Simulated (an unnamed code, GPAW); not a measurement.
**Where the muon stops in RbAlF4**

Aim: the sites at which an implanted muon comes to rest in RbAlF4, and what a muon-spin experiment would see there. The muon is a hydrogen atom in the runs.

Method: DFT, PBE, plane-wave PAW, PAW set soft_1, spin-polarised where the cell is neutral, scalar-relativistic, in the unnamed code.

### 1. Set-up

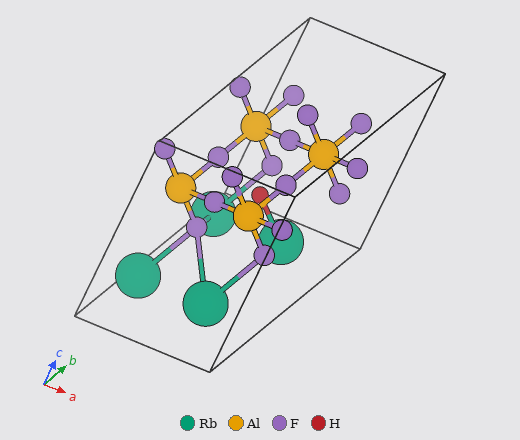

Start, viewed slightly off an axis; rubidium teal, aluminium orange, fluorine purple, hydrogen red.

The cell holds 25 atoms: 4 Rb, 4 Al, 16 F and 1 H. Cell: a = 7.317 Å, b = 7.317 Å, c = 8.157 Å, α = 63.4°, β = 63.4°, γ = 90.0°. It derives from RbAlF4. Nearest the centre at fractional (0.328, 0.325, 0.837): H25 at 0.00 Å, F19 at 2.06 Å, F22 at 2.07 Å, Rb1 at 2.12 Å, F21 at 2.13 Å, F17 at 2.14 Å, F16 at 2.63 Å, F15 at 2.67 Å. The cell carries charge +1.

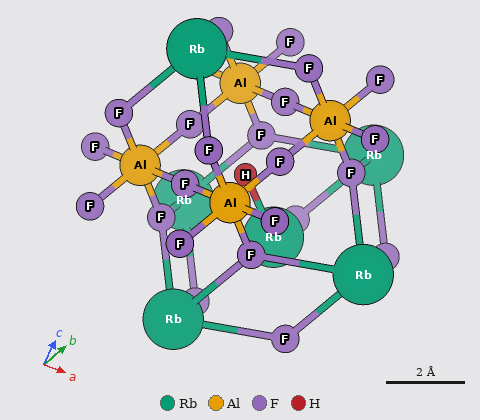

The atoms within 5 Å of the centre.

### 2. Start at (0.328, 0.325, 0.837), cell charge +1

The muon is put into a void, 2.06 Å from the nearest atom. The cell has one electron fewer, as for a bare positive muon.

input.yaml

```yaml
crystal:
  lattice:
    - [0.0, -7.3172, 0.0]
    - [-7.3172, 0.0, 0.0]
    - [-3.6586, -3.6586, -6.3061]
  atoms:
    - { symbol: Rb, position: [0.5, 0.5, 0.5] }
    - { symbol: Rb, position: [0.0, 0.5, 0.5] }
    - { symbol: Rb, position: [0.5, 0.0, 0.5] }
    - { symbol: Rb, position: [0.0, 0.0, 0.5] }
    - { symbol: Al, position: [0.5, 0.5, 0.0] }
    - { symbol: Al, position: [0.0, 0.5, 0.0] }
    - { symbol: Al, position: [0.5, 0.0, 0.0] }
    - { symbol: Al, position: [0.0, 0.0, 0.0] }
    - { symbol: F, position: [0.8615, 0.8615, 0.277] }
    - { symbol: F, position: [0.3615, 0.8615, 0.277] }
    - { symbol: F, position: [0.8615, 0.3615, 0.277] }
    - { symbol: F, position: [0.3615, 0.3615, 0.277] }
    - { symbol: F, position: [0.6385, 0.6385, 0.723] }
    - { symbol: F, position: [0.1385, 0.6385, 0.723] }
    - { symbol: F, position: [0.6385, 0.1385, 0.723] }
    - { symbol: F, position: [0.1385, 0.1385, 0.723] }
    - { symbol: F, position: [0.25, 0.5, 0.0] }
    - { symbol: F, position: [0.75, 0.5, 0.0] }
    - { symbol: F, position: [0.25, 0.0, 0.0] }
    - { symbol: F, position: [0.75, 0.0, 0.0] }
    - { symbol: F, position: [0.5, 0.25, 0.0] }
    - { symbol: F, position: [0.0, 0.25, 0.0] }
    - { symbol: F, position: [0.5, 0.75, 0.0] }
    - { symbol: F, position: [0.0, 0.75, 0.0] }
    - { symbol: H, position: [0.32764, 0.32491, 0.8365] }
total_charge: 1
kpoints:
  mp_grid: { grid: [2, 2, 2] }
scf:
  lower_state_search: "off"
  occupations: { method: fermi_dirac, width: 0.02 }
hamiltonian:
  xc: pbe
  pseudopotentials: { kind: paw, paw: { folder: soft_1 } }
output:
  forces: true
# [... lines on directions and stored grids left out ...]
relax:
  f_tol: 0.03
  max_steps: 35
```

On the command line:

```
dft run input.yaml --threads 4 --pin off --max-ram 8192MiB --backend cpu --events-out ev --progress --plain --runs-dir out
```

Numbers of over 12 decimals in the logs are rounded to 6 here.

Log:

```text
Engine: dft, aarch64-unknown-linux-gnu
Pseudopotentials: kind: paw
Pseudopotential: Rb, paw, valence charge 9, recommended cutoff 420 eV (normal), soft_1/Rb.paw
Pseudopotential: Al, paw, valence charge 3, recommended cutoff 420 eV (normal), soft_1/Al.paw
Pseudopotential: F, paw, valence charge 7, recommended cutoff 420 eV (normal), soft_1/F.paw
Pseudopotential: H, paw, valence charge 1, recommended cutoff 420 eV (normal), soft_1/H.paw
Functional definition: PBE
  parameter kappa = 0.804
  parameter beta = 0.066725
  exchange = pbe_x(kappa = kappa, mu = beta*pi^2/3)
  correlation = pbe_c(beta = beta)
Crystal: 25 atoms, lattice volume = 337.638 Å³
Basis set: ecut = 420 eV, 6621 PW (Γ), exchange–correlation on 100×100×120 points (8 copies of the dense FFT grid, shifted against one another)
Bands: 105, of which v1, the nominal top of the filled ones, is band 80 counted from 1 (79 counted from 0)
Symmetry: 1 space group operations
Space group: P1 (ITA 1), of the structure as read, at distance tolerance 7.0e-5 Å
k-points: 8
Non-local potential: Rb, projectors of the file, l = 0: 3, l = 1: 2, l = 2: 2
Non-local potential: Al, projectors of the file, l = 0: 2, l = 1: 2, l = 2: 1
Non-local potential: F, projectors of the file, l = 0: 2, l = 1: 2, l = 2: 1
Non-local potential: H, projectors of the file, l = 0: 2, l = 1: 1
PAW form: soft (Blöchl's): semilocal exchange-correlation on the pseudo side does not see the compensation charge
PAW one-centre angular grid: Rb, 110 points (default); XC on 64 Gauss nodes
PAW one-centre angular grid: Al, 110 points (default); XC on 64 Gauss nodes
PAW one-centre angular grid: F, 110 points (default); XC on 64 Gauss nodes
PAW one-centre angular grid: H, 110 points (default); XC on 64 Gauss nodes
Initial density: superposition of atomic densities (chi_scale 0.1, normalization cell, long waves kept (reshape's long-wave potential 0.32 eV rms))
Initial wavefunctions: pseudopotential atomic-orbital guess
Functional: x = pbe(κ = 0.804, μ = 0.219515), c = pbe(β = 0.066725)
SCF iter   1: F=—  HF=-28220.334529 eV  |F-HF|=—  |Δ(HF+E_count)|=         —  Δρ=6.01e-2  dr2=3.26e1  ethr=3.10e-3  ⟨swp⟩=6.0  Hψ=3668  notcnv=0  defer=63
preconditioner: auto → Resta (q_TF=auto, 2.409 Å⁻¹)  ε∞=3.8  [insulator: Δε(μ)=0.887 eV  Ē_g=15.002 eV  σ=0.020 eV  W_gap=1.00  n_scr=68 (ndim 8)  ℏωp=24.9 eV  f_vac=0.000  D(μ)=0.00/eV (n_scr^D=0)  ε∞_Penn≈3.8]
SCF iter   2: F=—  HF=-28211.321787 eV  |F-HF|=—  |Δ(HF+E_count)|=    9.01e0  Δρ=3.19e-2  dr2=1.30e1  ethr=3.10e-3  ⟨swp⟩=3.0  Hψ=1716  notcnv=0  defer=146
SCF iter   3: F=—  HF=-28205.145518 eV  |F-HF|=—  |Δ(HF+E_count)|=    6.18e0  Δρ=1.26e-2  dr2=9.04e-1  ethr=3.10e-3  ⟨swp⟩=4.0  Hψ=1706  notcnv=0  defer=157
[...]
NSCF: frozen V_eff on 8 k-points
[...]
SCF converged after 6 iterations
Free energy (F): -28209.324690 eV
Harris-Foulkes:  -28209.324690 eV  (|F-HF|=4.80e-10)
Internal energy: -28209.324690 eV  (E = F + TS)
E sigma→0 (E₀):  -28209.324690 eV
Fermi energy:    5.453098 eV
[...]
--- Forces (eV/Å), atoms counted from 1 ---
  atom   1  Rb     0.00011865    -0.00010734     0.00175546
  atom   2  Rb    -0.00001323     0.00025313     0.00802992
  atom   3  Rb     0.00007736    -0.00042327    -0.00776469
  atom   4  Rb    -0.00026079     0.00012818    -0.00179634
  atom   5  Al     0.00052577    -0.01502574     0.00019129
  atom   6  Al    -0.00062250     0.01544340    -0.00095410
  atom   7  Al    -0.00045220    -0.01511429     0.00003604
  atom   8  Al    -0.00014206     0.01586301    -0.00140161
[...]
atom  22  F      0.00010305    -0.00236621     0.00001073
  atom  23  F     -0.00079166     0.00020877     0.00004916
  atom  24  F      0.00006343    -0.00015512     0.00003192
  atom  25  H     -0.00040768     0.00003062    -0.00000166
  max |Σ_I F_I| component: 2.40e-5 eV/Å
--- Band table (eV; the first three rows and the last of 8) ---
  k-point 0: bands = [... 76 lower, 1.6282, 1.6371, 1.8301, 1.9597, 8.8567, 11.4502, 11.6844, 11.7508, ... 21 higher]
  k-point 1: bands = [... 76 lower, 1.6414, 1.6949, 2.0114, 2.0444, 9.9752, 10.8141, 11.4741, 11.9113, ... 21 higher]
  k-point 2: bands = [... 76 lower, 1.7296, 1.7437, 1.7529, 1.7703, 10.3059, 10.4166, 11.8069, 11.8204, ... 21 higher]
  k-point 7: bands = [... 76 lower, 1.6952, 1.7598, 1.7811, 1.7924, 10.7291, 10.9527, 11.4711, 11.5890, ... 21 higher]
--- Relaxed structure (16 steps of the walk, 16 accepted, 0 SCFs on fresh bases) ---
  F+E_penalty+E_count = -28209.32468978 eV   max|allowed force component| = 1.586e-2 eV/Å
  atoms:
    - { symbol: Rb, position: [0.512447, 0.512410, 0.474790] }
    - { symbol: Rb, position: [0.00187999, 0.501709, 0.495938] }
    - { symbol: Rb, position: [0.504305, 0.00427501, 0.491004] }
    - { symbol: Rb, position: [-0.00621835, -0.0064093, 0.512100] }
    - { symbol: Al, position: [0.513407, 0.505352, -0.00658469] }
    - { symbol: Al, position: [-0.00712674, 0.505357, -0.0065831] }
    - { symbol: Al, position: [0.513349, 0.000620587, -0.00650169] }
    - { symbol: Al, position: [-0.00718476, 0.000645903, -0.0065011] }
    - { symbol: F, position: [0.871854, 0.865943, 0.269965] }
    - { symbol: F, position: [0.357825, 0.865968, 0.269954] }
    - { symbol: F, position: [0.871161, 0.363804, 0.269935] }
    - { symbol: F, position: [0.358621, 0.363728, 0.269935] }
    - { symbol: F, position: [0.634370, 0.640089, 0.716954] }
    - { symbol: F, position: [0.148373, 0.640042, 0.716965] }
    - { symbol: F, position: [0.635073, 0.142161, 0.716979] }
    - { symbol: F, position: [0.147575, 0.142260, 0.716981] }
[...]
- { symbol: F, position: [0.563260, 0.253022, -0.00661566] }
    - { symbol: F, position: [-0.057033, 0.252995, -0.00651433] }
    - { symbol: F, position: [0.445145, 0.752951, -0.00649006] }
    - { symbol: F, position: [0.061056, 0.753028, -0.00657011] }
    - { symbol: H, position: [0.253108, 0.252990, 0.993462] }
```

Elapsed: 80 s, on 4 threads of Arm Neoverse V1, shared host; peak memory 1.1 GiB; 5.2 min of CPU time.

Relaxation path:

```
step  energy less that of the first step (eV)  largest force component (eV/Å)
   1                                   0.0000                          2.0546
   2                                  -0.7618                          2.0940
   3                                  -1.4779                          1.9432
   4                                  -2.1062                          1.5073
   5                                  -2.6678                          1.5302
   6                                  -3.2151                          1.4357
   7                                  -3.4719                          0.4878
   8                                  -3.6316                          0.2783
   9                                  -3.7155                          0.7330
  10                                  -3.8740                          0.4852
  11                                  -3.9974                          0.7145
  12                                  -4.1787                          0.6871
  13                                  -4.3456                          0.4596
  14                                  -4.4749                          0.1509
  15                                  -4.4814                          0.0408
  16                                  -4.4817                          0.0159
```

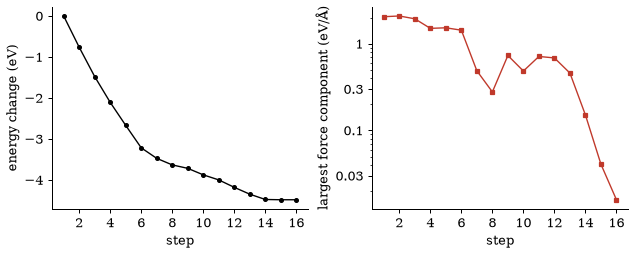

Energy and largest force along the relaxation.

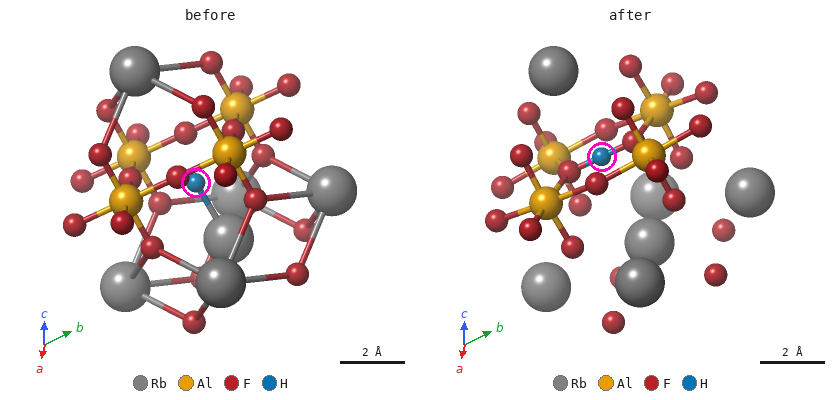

Before and after: the atoms that start within 5 Å of the centre. H25, which moves most, is ringed if it is among them.

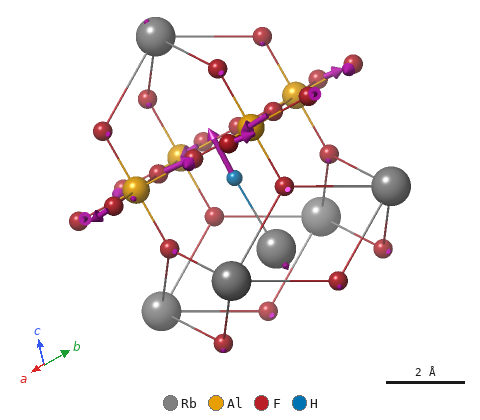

Displacements in the relaxation near the centre, exaggerated; the longest in the cell stands for 0.99 Å.

The atoms that moved most (Å):

```
atom      dx      dy      dz  length
 H25  -0.048  -0.029  -0.990   0.991
 F17   0.673   0.001   0.038   0.674
 F19  -0.669   0.001   0.045   0.671
 F20   0.447   0.001   0.037   0.449
 F18  -0.443   0.001   0.045   0.445
 F22   0.002   0.441   0.041   0.443
 F21   0.002  -0.439   0.042   0.441
 F23   0.002   0.425   0.041   0.427
```

Final coordinates:

```xyz
25
Lattice="0.0000 -7.3172 0.0000 -7.3172 0.0000 0.0000 -3.6586 -3.6586 -6.3061" Properties=species:S:1:pos:R:3 pbc="T T T"
Rb   -5.4865   -5.4867   -2.9941
Rb   -5.4855   -1.8282   -3.1274
Rb   -1.8277   -5.4865   -3.0963
Rb   -1.8267   -1.8281   -3.2294
Al   -3.6737   -3.7326    0.0415
Al   -3.6737    0.0762    0.0415
Al    0.0192   -3.7325    0.0410
Al    0.0191    0.0764    0.0410
F    -7.3240   -7.3672   -1.7024
F    -7.3241   -3.6059   -1.7024
F    -3.6496   -7.3620   -1.7022
F    -3.6491   -3.6117   -1.7022
F    -7.3067   -7.2649   -4.5212
F    -7.3064   -3.7088   -4.5213
F    -3.6634   -7.2701   -4.5213
F    -3.6641   -3.7030   -4.5214
F    -2.9852   -1.8282    0.0379
F    -4.1017   -5.4868    0.0454
F    -0.6694   -1.8280    0.0446
F     0.4471   -5.4866    0.0368
F    -1.8272   -4.0973    0.0417
F    -1.8274    0.4412    0.0411
F    -5.4857   -3.2335    0.0409
F    -5.4860   -0.4227    0.0414
H    -5.4859   -5.4867   -6.2649
```

Nearest to the muon at the end: F 1.16 Å, F 1.16 Å, F 2.27 Å, F 2.27 Å, Al 2.65 Å, Al 2.65 Å. The second moment of the nuclear dipoles gives a zero-field width Δ of 1.490 μs⁻¹; so close to fluorine the signal oscillates rather than decays.

With ¹⁹F at 1.16 Å, ¹⁹F at 1.16 Å, ¹⁹F at 2.27 Å and ¹⁹F at 2.27 Å as the nearest spin-1/2 nuclei, the zero-field signal is simulated from their dipoles alone.

Zero field, powder, muon with the nuclei of the cluster table alone, static positions. The muon polarisation, P(t) by time:

```
time (μs)  muon polarisation, P(t)
        0                    1.000
        1                    0.147
        2                    0.660
        3                    0.269
        4                    0.229
        5                    0.473
        6                    0.129
        7                    0.423
        8                   0.0704
        9                    0.244
       10                    0.129
       11                    0.247
       12                    0.320
       13                    0.269
       14                    0.335
       15                    0.257
```

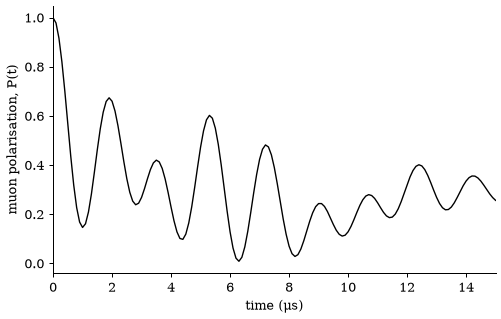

Muon polarisation, P(t), plotted against time.

The relaxation ends 179 meV an atom lower, with a largest force component of 0.016 eV/Å.

[end of part 1 of 3]

[Logs are printed without paths, hosts, clocks, repeated set-up lines and the standing remarks that a program may print on its own settings, such as how far it seeks lower states.]

[Hosts, paths, dates, database ids (printed as entryN), source tags and the programs' standing remarks are cut or masked in the printed files.]
